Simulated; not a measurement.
## YSn3: single-point calculation

YSn3 (Amm2, 8 atoms in the cell), computed with DFT PBEsol, scalar-relativistic, plane waves, PAW, no spin polarisation.

The structure derives from a Materials Project entry. Figures and captions count atoms from 1; the log counts them from 0 in places.

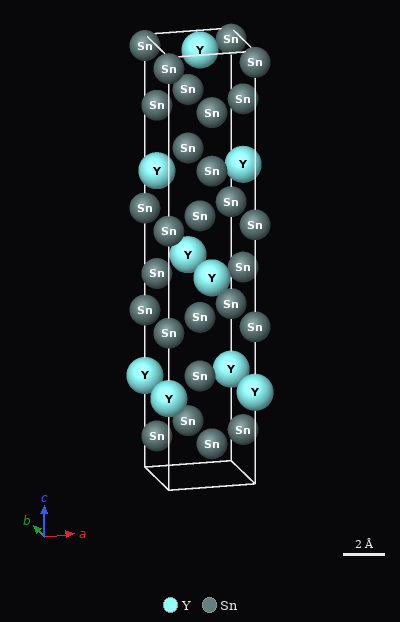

Figure 1. The input geometry (spheres-only view of the cell 2 times as large as that of the calculation, set on its symmetry axes, seen slightly off an axis).

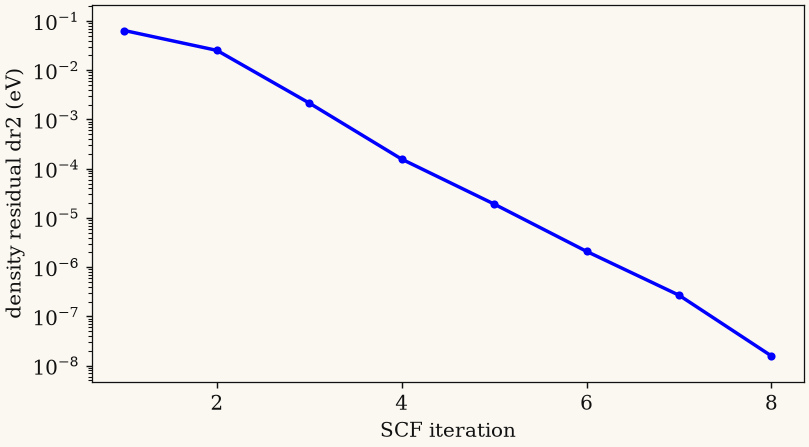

Figure 2. Convergence of the self-consistent field: density residual dr2 against the SCF iteration. The residual falls at every step.

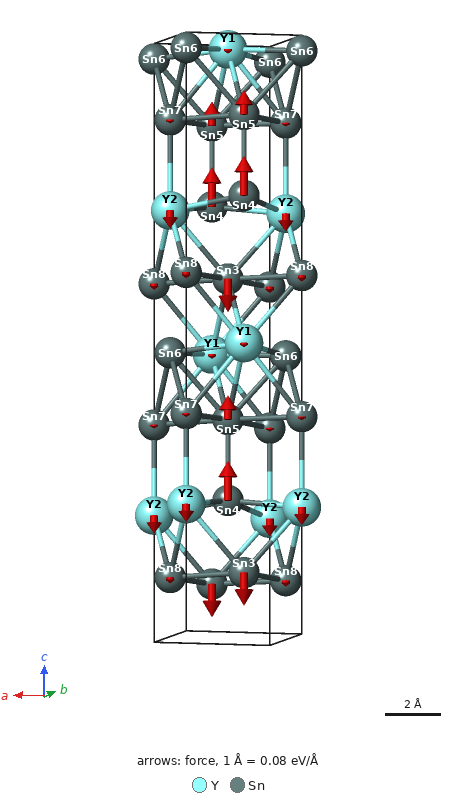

Figure 3. Forces on the atoms as red arrows (ball-and-stick view of the cell 2 times as large as that of the calculation, set on its symmetry axes, seen at an oblique angle; atoms are numbered from 1 in the order of the input); the smallest are left out. The largest act on Sn4 (0.12 eV/Å); Sn3 (0.10 eV/Å); Sn5 (0.07 eV/Å); Y2 (0.05 eV/Å). The geometry is not a stationary point of this energy.

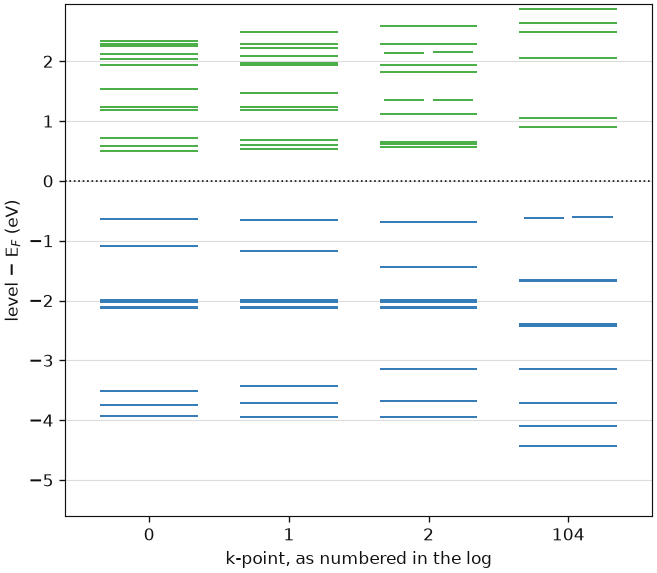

Figure 4. Kohn–Sham levels near the Fermi level (dotted) at the few k-points that the log prints; levels within 0.02 eV of each other stand side by side. The system is metallic on the full mesh.

The input that produced these results follows, with the program's output.

## Input
```yaml
crystal:
  lattice:
    - [-4.439551, 0.0, 0.0]
    - [0.0, -4.452754, 0.0]
    - [0.0, 2.226377, 11.13758]
  atoms:
    - { symbol: "Y", position: [0.5, 0.483406, 0.966812] }
    - { symbol: "Y", position: [0.0, 0.211697, 0.423394] }
    - { symbol: Sn, position: [0.5, 0.099903, 0.199806] }
    - { symbol: Sn, position: [0.5, 0.729923, 0.459846] }
    - { symbol: Sn, position: [0.5, 0.865243, 0.730486] }
    - { symbol: Sn, position: [0.0, 0.974136, 0.948272] }
    - { symbol: Sn, position: [0.0, 0.362982, 0.725964] }
    - { symbol: Sn, position: [0.0, 0.598709, 0.197418] }
basis:
  ecutwfc: 420
  fft_grid_basis: typed
kpoints:
  mp_grid: { grid: [8, 8, 8] }
hamiltonian:
  xc: pbesol
  pseudopotentials: { kind: paw }
scf:
  occupations: { method: gaussian, width: 0.05 }
output:
  forces: true
  stress: true
  eigenvalues: true
  bader: true
  write_density: true
  volumetric_format: npy
```

Launch command:
```bash
dft run input.yaml --threads 2 --pin off --max-ram 4096MiB --backend cpu --events-out ev --progress --plain --runs-dir out
```

## The program's output
```
Engine: dft, aarch64-unknown-linux-gnu
Pseudopotentials: kind: paw
Pseudopotential: Y, paw, valence charge 11, recommended cutoff 420 eV (normal), Y.paw
Pseudopotential: Sn, paw, valence charge 14, recommended cutoff 420 eV (normal), Sn.paw
Functional definition: PBEsol
  exchange = pbesol_x
  correlation = pbesol_c
Crystal: 8 atoms, lattice volume = 220.170 Å³
Basis set: ecut = 420 eV, 4349 PW (Γ), exchange–correlation on 60×60×160 points (8 copies of the dense FFT grid, shifted against one another)
Bands: 64, of which v1, the nominal top of the filled ones, is band 53 counted from 1 (52 counted from 0)
Symmetry: 4 space group operations
Space group: Amm2 (ITA 38), of the structure as read, at distance tolerance 6.0e-5 Å
k-points: 105 of 512 (time reversal used)
Non-local potential: Y, projectors of the file, l = 0: 3, l = 1: 2, l = 2: 2, l = 3: 1
Non-local potential: Sn, projectors of the file, l = 0: 2, l = 1: 2, l = 2: 2, l = 3: 2
PAW form: soft (Blöchl's): semilocal exchange-correlation on the pseudo side does not see the compensation charge
PAW frozen core: Y, regenerated for the run's functional, and the local potential with it (the file was generated under x = pbe(κ = 0.804, μ = 0.2195149727645171), c = pbe(β = 0.06672455060314922))
PAW frozen core: Sn, regenerated for the run's functional, and the local potential with it (the file was generated under x = pbe(κ = 0.804, μ = 0.2195149727645171), c = pbe(β = 0.06672455060314922))
PAW one-centre angular grid: Y, 590 points (default); XC on 64 Gauss nodes
PAW one-centre angular grid: Sn, 590 points (default); XC on 64 Gauss nodes
Initial density: superposition of atomic densities (neutral atoms: chi_scale 0, normalization atom), corrected by the library's trained network
Initial wavefunctions: pseudopotential atomic-orbital guess
Functional: x = pbesol(κ = 0.804, μ = 0.12345679012345678), c = pbesol(β = 0.046)
SCF iter   1: F=—  HF=-43292.234982 eV  |F-HF|=—  |Δ(HF+E_count)|=         —  Δρ=3.52e-3  dr2=6.40e-2  ethr=1.77e-3  ⟨swp⟩=6.4  Hψ=25288  notcnv=0  defer=73
preconditioner: auto → Kerker (q_TF=auto, 2.415 Å⁻¹)  [metal: Δε(μ)=0.002 eV  Ē_g=18.380 eV  σ=0.050 eV  W_gap=0.02  n_scr=50 (ndim 8)  ℏωp=25.3 eV  f_vac=0.000  D(μ)=4.30/eV (n_scr^D=24)]
SCF iter   2: F=—  HF=-43292.227334 eV  |F-HF|=—  |Δ(HF+E_count)|=   7.65e-3  Δρ=1.88e-3  dr2=2.53e-2  ethr=6.03e-5  ⟨swp⟩=2.0  Hψ=8519  notcnv=0  defer=137
SCF iter   3: F=—  HF=-43292.222818 eV  |F-HF|=—  |Δ(HF+E_count)|=   4.52e-3  Δρ=4.51e-4  dr2=2.15e-3  ethr=2.38e-5  ⟨swp⟩=2.0  Hψ=7099  notcnv=0  defer=137
SCF iter   4: F=—  HF=-43292.222481 eV  |F-HF|=—  |Δ(HF+E_count)|=   3.37e-4  Δρ=1.69e-4  dr2=1.56e-4  ethr=2.03e-6  ⟨swp⟩=2.0  Hψ=7518  notcnv=0  defer=137
SCF iter   5: F=—  HF=-43292.222465 eV  |F-HF|=—  |Δ(HF+E_count)|=   1.54e-5  Δρ=4.27e-5  dr2=1.91e-5  ethr=1.47e-7  ⟨swp⟩=2.0  Hψ=7718  notcnv=0  defer=137
SCF iter   6: F=—  HF=-43292.222365 eV  |F-HF|=—  |Δ(HF+E_count)|=   1.01e-4  Δρ=1.89e-5  dr2=2.09e-6  ethr=1.80e-8  ⟨swp⟩=2.0  Hψ=8350  notcnv=0  defer=160
SCF iter   7: F=—  HF=-43292.222364 eV  |F-HF|=—  |Δ(HF+E_count)|=   3.05e-7  Δρ=6.57e-6  dr2=2.69e-7  ethr=1.97e-9  ⟨swp⟩=2.0  Hψ=8568  notcnv=0  defer=160
SCF iter   8: F=-43292.222364 eV  HF=-43292.222364 eV  |F-HF|=9.30e-9  |Δ(HF+E_count)|=   2.17e-8  Δρ=1.55e-6  dr2=1.57e-8  ethr=9.43e-11  ⟨swp⟩=11.4  Hψ=27508  notcnv=0
SCF 1 converged in 8 iterations: F = -43292.222364 eV  dr2 = 1.57e-8
  greatest PAW one-centre occupation: 0.992 electrons in one spin orbital (limit 2), on the Y atom at site 1 (counted from 0), in its partial waves of l = 0
SCF converged after 8 iterations
Free energy (F): -43292.222364 eV
Harris-Foulkes:  -43292.222364 eV  (|F-HF|=9.30e-9)
Internal energy: -43292.216639 eV  (E = F + TS)
E sigma→0 (E₀):  -43292.219501 eV
Entropy (-TS):   -0.005725 eV (-0.716 meV/atom)
Fermi energy:    10.625661 eV
--- Per-component energies (eV) ---
  E_band       = -706.984110
  E_kinetic    = 1732.631809
  E_local      = -6491.857644  (includes V_loc(G=0)·N_el)
  E_nonlocal   = -81.042509
  E_hartree    = 3674.827366
  E_xc         = -2620.512352
  E_vxc        = -980.009969  (∫ρ·V_xc dr)
  E_paw        = -29936.664678  (= ΣΔE_a)
  E_vpaw       = -2236.362489  (= ΣTr[D̂ρ^β])
  E_aug_tail   = 0.000002  (compensation charges beyond the density's cutoff)
  E_ewald      = -9571.605217
  E_core_change = 2.006584  (= ΣΔE_core)
  E_smearing   = -0.005725  (= −TS)
  E_closure    = 0.000000  (closes the sum)
  Σ components = -43292.222364   (vs F -43292.222364, Δ=0.00e0)
--- Forces (eV/Å), atoms counted from 1 ---
  atom   1  Y      0.00000000    -0.00000000    -0.01296412
  atom   2  Y      0.00000000     0.00000000    -0.05366508
  atom   3  Sn    -0.00000000     0.00000000    -0.09929172
  atom   4  Sn     0.00000000    -0.00000000     0.11868499
  atom   5  Sn    -0.00000000    -0.00000000     0.07261536
  atom   6  Sn     0.00000000    -0.00000000     0.00306256
  atom   7  Sn     0.00000000    -0.00000000    -0.01043563
  atom   8  Sn    -0.00000000    -0.00000000    -0.01800016
  max |Σ_I F_I| component: 6.20e-6 eV/Å
--- Stress (GPa, compression-positive) ---
       -2.761349       0.000000       0.000000
        0.000000      -2.756717      -0.000000
        0.000000      -0.000000      -3.171770
  P = ⅓ Tr σ = -2.8966 GPa (-28.966 kbar)
--- Band table (eV; the first three rows and the last of 105) ---
  k-point 0: bands = ["-32.0913", "-32.0164", "-12.1476", "-12.1435", "-12.1383", "-12.1089", "-12.0156", "-12.0129", "-10.9033", "-10.8065", "-10.7761", "-10.7638", "-10.7601", "-10.7358", "-10.6765", "-10.6516", "-10.6443", "-10.6192", "-10.6137", "-10.6106", "-10.5989", "-10.5968", "-10.5934", "-10.5867", "-10.5556", "-10.5484", "-10.5428", "-10.4885", "-10.4812", "-10.4807", "-10.4685", "-10.4406", "-10.3604", "-10.2315", "-10.1889", "-10.1879", "-10.1420", "-10.1025", "0.2117", "1.0303", "2.5311", "4.3728", "6.6951", "6.8822", "7.1184", "8.5025", "8.5230", "8.6014", "8.6418", "9.5324", "9.9902", "11.1220", "11.2067", "11.3395", "11.8068", "11.8691", "12.1548", "12.5672", "12.6717", "12.7540", "12.8821", "12.9120", "12.9617", "13.6281"]
  k-point 1: bands = ["-32.0913", "-32.0164", "-12.1476", "-12.1435", "-12.1383", "-12.1089", "-12.0156", "-12.0129", "-10.9033", "-10.8065", "-10.7760", "-10.7637", "-10.7601", "-10.7359", "-10.6766", "-10.6515", "-10.6441", "-10.6193", "-10.6137", "-10.6108", "-10.5990", "-10.5968", "-10.5934", "-10.5866", "-10.5554", "-10.5485", "-10.5428", "-10.4885", "-10.4812", "-10.4808", "-10.4685", "-10.4406", "-10.3604", "-10.2315", "-10.1889", "-10.1879", "-10.1420", "-10.1025", "0.2238", "0.9930", "2.6031", "4.2795", "6.6847", "6.9205", "7.2039", "8.5017", "8.5236", "8.6030", "8.6408", "9.4487", "9.9652", "11.1575", "11.2238", "11.3050", "11.8141", "11.8585", "12.0986", "12.5672", "12.5905", "12.7113", "12.8503", "12.9121", "13.1131", "13.7758"]
  k-point 2: bands = ["-32.0913", "-32.0164", "-12.1476", "-12.1435", "-12.1383", "-12.1089", "-12.0156", "-12.0129", "-10.9033", "-10.8065", "-10.7760", "-10.7636", "-10.7601", "-10.7360", "-10.6769", "-10.6514", "-10.6436", "-10.6195", "-10.6137", "-10.6113", "-10.5990", "-10.5968", "-10.5934", "-10.5863", "-10.5550", "-10.5488", "-10.5428", "-10.4885", "-10.4811", "-10.4808", "-10.4685", "-10.4406", "-10.3604", "-10.2315", "-10.1889", "-10.1879", "-10.1420", "-10.1025", "0.2568", "0.9054", "2.7963", "4.0403", "6.6738", "6.9532", "7.4798", "8.5001", "8.5251", "8.6069", "8.6383", "9.1927", "9.9378", "11.1941", "11.2391", "11.2707", "11.7446", "11.9713", "11.9785", "12.4449", "12.5671", "12.7724", "12.7840", "12.9122", "13.2117", "13.9292"]
  k-point 104: bands = ["-32.0887", "-32.0139", "-12.1847", "-12.1819", "-12.1367", "-12.1070", "-12.0511", "-12.0470", "-10.8179", "-10.7993", "-10.7559", "-10.7113", "-10.7061", "-10.6759", "-10.6679", "-10.6641", "-10.6632", "-10.6515", "-10.6371", "-10.6263", "-10.6140", "-10.5855", "-10.5776", "-10.5724", "-10.5687", "-10.5573", "-10.5424", "-10.5411", "-10.5315", "-10.4759", "-10.4731", "-10.4258", "-10.4214", "-10.2265", "-10.1910", "-10.1901", "-10.1401", "-10.0868", "3.0564", "3.1280", "3.7599", "3.8226", "3.8483", "4.3627", "6.1913", "6.5251", "6.9129", "7.4824", "8.2013", "8.2346", "8.9452", "8.9676", "10.0083", "10.0240", "11.5251", "11.6824", "12.6808", "13.1101", "13.2624", "13.4998", "13.6310", "13.6718", "13.7439", "13.9987"]
--- Bader charges: 8 sites ---
  site symbol  charge [e]  shift [e]
     0      Y      1.3670     0.0000
     1      Y      1.3938     0.0000
     2     Sn     -0.4400     0.0000
     3     Sn     -0.7940     0.0000
     4     Sn     -0.1791     0.0000
     5     Sn     -0.6282     0.0000
     6     Sn     -0.2858     0.0000
     7     Sn     -0.4336     0.0000
  estimated error of the sums over rays = 6.5e-4 e
```

## Key numbers

```csv
quantity,value
outcome,converged
space group (tolerance 0.01 Å),Amm2 (38)
electrons treated,106
free energy,−43292.2224 eV
Fermi energy,10.626 eV
gap on the k-point mesh,none (metallic)
pressure,−2.90 GPa
largest force (length of the vector),0.119 eV/Å
hardware,"2 threads of Arm Neoverse N1, 98 GiB of memory available, shared host"
wall time,2.3 min (CPU time 4.7 min)
peak memory,1.1 GiB
```
